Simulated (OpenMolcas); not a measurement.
# Lu²⁺ among point charges: CASSCF levels and susceptibility

Aim: the splitting of the states of Lu²⁺ in the field of 6 point charges, its lowest levels with spin-orbit coupling and its magnetic susceptibility.

The numbers are computed with OpenMolcas 26.06 (state-averaged CASSCF, spin-orbit coupling by RASSI with atomic mean-field integrals), except any that are marked as measured or tabulated.

1 further run of the same task is left out (it didn't finish).

## Step 1: Starting point

| Property | Result |
| --- | --- |
| Species | Lu²⁺ (lutetium, Z = 71, 69 electrons) |
| Basis | ANO-RCC-VDZP [7s6p4d2f1g], 68 functions |
| Scalar Hamiltonian | DKH2, point nucleus |
| Inactive shells | 1s 2s 2p 3s 3p 3d 4s 4p 4d 4f 5s 5p |
| Active space | 1 electron in 5 orbitals (5d) |
| Some configurations of this space | 5d |
| Orbitals | optimised for each spin and parity, averaged over all roots |

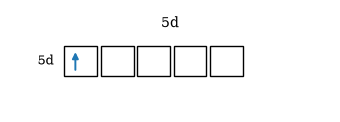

Outer shells as boxes.

The ion sits among 6 point charges of -1 e arranged as a tetragonal octahedron (D4h), 1.96 Å from the ion, with the axial distance 2.234 Å. The active orbitals were held to one l.

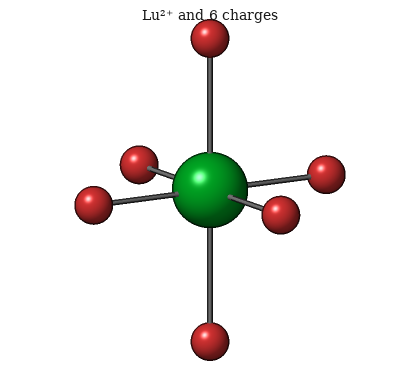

The ion and the point charges (red).

The work runs as a chain of OpenMolcas steps in one folder; each step below is one input file. Labels, J, g values, rates, χT and fits are worked out afterwards by a script from the matrices that RASSI stores. The input lists half of the charges; inversion (Group=XYZ) makes the rest.

## Step 2: One- and two-electron integrals

File a.inp:

```
&GATEWAY
Coord
1

Lu 0.0 0.0 0.0
Basis=ANO-RCC-VDZP
Group=XYZ
NoMove
AngMom=0.0 0.0 0.0
AMFI
XField
3 Angstrom 0
1.960000 0.000000 0.000000 -1.000000
0.000000 1.960000 0.000000 -1.000000
0.000000 0.000000 2.234400 -1.000000
&SEWARD
```

Started as:

```bash
$ OMP_NUM_THREADS=1 MOLCAS_MEM=1689 MOLCAS_PROJECT=a pymolcas a.inp > a.log
```

What it wrote:

```text
Basis set label: LU.ANO-RCC...7S6P4D2F1G.

      Electronic valence basis set:
      ------------------
      Associated Effective Charge  71.000000 au
      Associated Actual Charge     71.000000 au
      Nuclear Model: Point charge

      Shell  nPrim  nBasis  Cartesian Spherical Contaminant
         s      25       7        X
         p      22       6        X
         d      15       4                 X
         f      11       2                 X
         g       4       1                 X
                  Relativistic Douglas-Kroll-Hess integrals:
                    - DKH order of Hamiltonian: 2
                    - DKH order of Properties : 0
                  Atomic mean-field integrals
```

## Step 3: Reference wave functions, doublets of even parity, 5 roots

File a.inp:

```
&RASSCF
FileOrb=start.orb
Symmetry=1
Spin=2
nActEl=1 0 0
Inactive=15 19
Ras2=5 0
CIRoot=5 5 1
SDav=5
CIMx=300
Iter=120 100
PrWF=0.3
OrbListing=Nothing
MaxOrb=0
SupSym
1
20 4 5 6 7 8 10 11 12 13 14 16 17 18 19 20 23 24 25 26 27
0
>>> COPY $Project.JobIph JOB001
```

start.orb holds the contracted functions of the basis, ordered by shell, or the orbitals of the step before.

What it wrote (excerpt; [...] marks lines left out):

```text
[...]
      Number of active orbitals                  5
[...]
      Spin quantum number                      0.5
[...]
      Active orbitals                            5   0
[...]
      Number of CSFs                             5
      Number of root(s) required                 5
[...]
      Convergence after  8 iterations
[...]
      Natural orbitals and occupation numbers for root  1
      sym 1:  -0.000000   0.000000   0.000000   1.000000   0.000000
      Natural orbitals and occupation numbers for root  2
      sym 1:   0.000000   1.000000   0.000000   0.000000   0.000000
      Natural orbitals and occupation numbers for root  3
      sym 1:   1.000000   0.000000   0.000000   0.000000   0.000000
::    RASSCF root number  1 Total energy: -14552.11843155
::    RASSCF root number  2 Total energy: -14552.11843155
::    RASSCF root number  3 Total energy: -14552.10693044
::    RASSCF root number  4 Total energy: -14552.02099431
::    RASSCF root number  5 Total energy: -14551.98732092
```

## Step 4: RASSI: spin-orbit coupling between the states

File a.inp:

```
&RASSI
NrOfJobIphs=1 5
1 2 3 4 5
IphNames
JOB001
EJob
SpinOrbit
DIPRint=1.0
SOCoupling=1000.0
Subsets=2
Property=9
'ANGMOM' 1 'ANGMOM' 2 'ANGMOM' 3 'MLTPL  1' 1 'MLTPL  1' 2 'MLTPL  1' 3
'AMFI' 1 'AMFI' 2 'AMFI' 3
SOProperty=3
'ANGMOM' 1 'ANGMOM' 2 'ANGMOM' 3
```

What it wrote (excerpt; [...] marks lines left out):

```text
SPIN-FREE ENERGIES:
  (Shifted by EMIN (a.u.) =     -14552.1184315513)
 SF State       Relative EMIN(au)   Rel lowest level(eV)    D:o, cm**(-1)      L_eff
     1             0.0000000000        0.0000000000              0.0000         2.0
     2             0.0000000000        0.0000000000              0.0000         2.0
     3             0.0115011087        0.3129611123           2524.2016         2.0
     4             0.0974372377        2.6514023088          21385.0018         2.0
     5             0.1311106356        3.5677021470          28775.4584         2.0
     Dipole printing threshold changed to   1.00000000E+00
Eigenvalues of complex Hamiltonian:
   -----------------------------------
  (Shifted by EMIN (a.u.) =     -14552.1184315513)
 SO State       Relative EMIN(au)   Rel lowest level(eV)    D:o, cm**(-1)     J-value
     1            -0.0018893665        0.0000000000              0.0000         1.8
     2            -0.0018893665        0.0000000000              0.0000         1.8
     3             0.0010263350        0.0793402796            639.9225         1.7
     4             0.0010263350        0.0793402796            639.9225         1.7
     5             0.0119308587        0.3760674863           3033.1888         1.4
     6             0.0119308587        0.3760674863           3033.1888         1.4
     7             0.0976778440        2.7093618240          21852.4768         2.1
     8             0.0976778440        2.7093618240          21852.4768         2.1
     9             0.1313033109        3.6243573908          29232.4138         1.2
    10             0.1313033109        3.6243573908          29232.4138         1.2
Weights of the five most important spin-orbit-free states for each spin-orbit state.
[...]
```

Time for these steps: 1.6 s (1 thread of Arm Neoverse V2, shared host).

Spin-free states, with their symmetry labels:

| state | degeneracy | E (cm-1) | free-ion L (%) |
| --- | --- | --- | --- |
| 2E | 2 | 0 | D (100) |
| 2B2 | 1 | 2524 | D (100) |
| 2A1 | 1 | 21385 | D (100) |
| 2B1 | 1 | 28775 | D (100) |

With spin-orbit coupling:

```
E (cm-1)  Degeneracy  Label  2S+1               g
     0.0           2   E1/2     2  0.00 0.24 0.24
   639.9           2   E3/2     2  0.45 0.45 3.74
    3033           2   E3/2     2  1.48 2.50 2.50
   21852           2   E1/2     2  2.00 2.24 2.24
   29232           2   E3/2     2  2.06 2.06 2.26
```

Principal g values are given for doublets only; a zero marks a field direction without first-order Zeeman splitting.

Powder χT (cm³ K/mol): 0.00 at 2 K, 0.01 at 5 K, 0.01 at 10 K, 0.01 at 20 K, 0.02 at 50 K, 0.05 at 100 K, 0.07 at 150 K, 0.09 at 200 K, 0.12 at 250 K, 0.14 at 300 K.

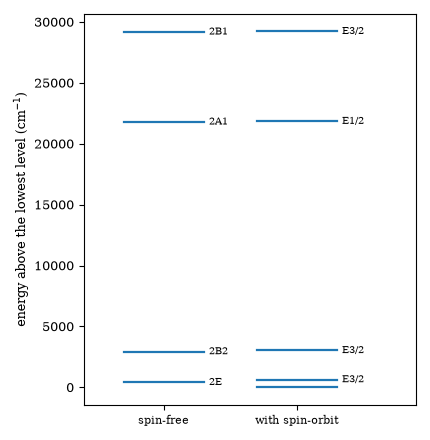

The states in the field without (left) and with (right) spin-orbit coupling.

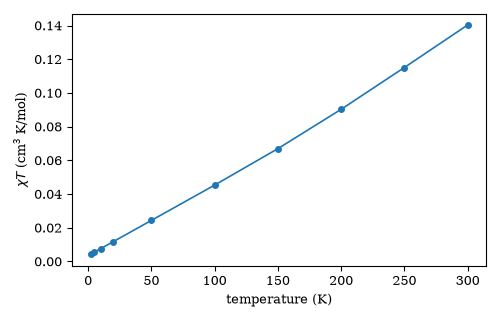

χT against temperature.

Orbitals of the lowest block (energies include the constant potential of the surroundings):

| shell | space | energy (hartree) | mean occupation | ⟨r²⟩ (bohr²) |
| --- | --- | --- | --- | --- |
| 1s | inactive | -2333.9200 | 2.000 | 0.000479 |
| 2s | inactive | -401.6589 | 2.000 | 0.00783 |
| 2p | inactive | -354.3458 | 6.000 | 0.00642 |
| 3s | inactive | -92.4160 | 2.000 | 0.0514 |
| 3p | inactive | -77.8557 | 6.000 | 0.0518 |
| 3d | inactive | -59.7665 | 10.000 | 0.0434 |
| 4s | inactive | -18.6986 | 2.000 | 0.259 |
| 4p | inactive | -13.8059 | 6.000 | 0.293 |
| 4d | inactive | -7.1881 | 10.000 | 0.350 |
| 4f | inactive | 0.1416 | 14.000 | 0.633 |
| 5s | inactive | -1.7250 | 2.000 | 1.60 |
| 5p | inactive | -0.4660 | 6.000 | 2.21 |
| 5d | RAS2 |  | 1.000 | 10.6 |

## Step 5: Results

| quantity | value |
| --- | --- |
| method | CASSCF |
| spin-free ground state | 2E, 2-fold in its orbital part |
| first state of the same spin within the active space | 2B2 at 2520 cm⁻¹ |
| lowest level | 2-fold E1/2, g = 0.00, 0.24, 0.24 |
| next level | 639.9 cm⁻¹ |
| χT at 300 K | 0.14 cm³ K/mol |
| effective moment at 300 K | 1.06 μB |

**Reading.** The spin-free ground state (2E) comes to 100 % from free-ion D terms and keeps the highest spin of the shell. χT at 300 K is 0.14, against 0.38 cm³ K/mol for the spin alone, so orbital moment lowers it. The free ion's ground configuration, as NIST lists it, lies outside this active space, so the lowest level here need not be the ground level. The field of point charges can differ much from that of real complexes. Point charges carry no covalency, so the field is a model and not that of real ligands.
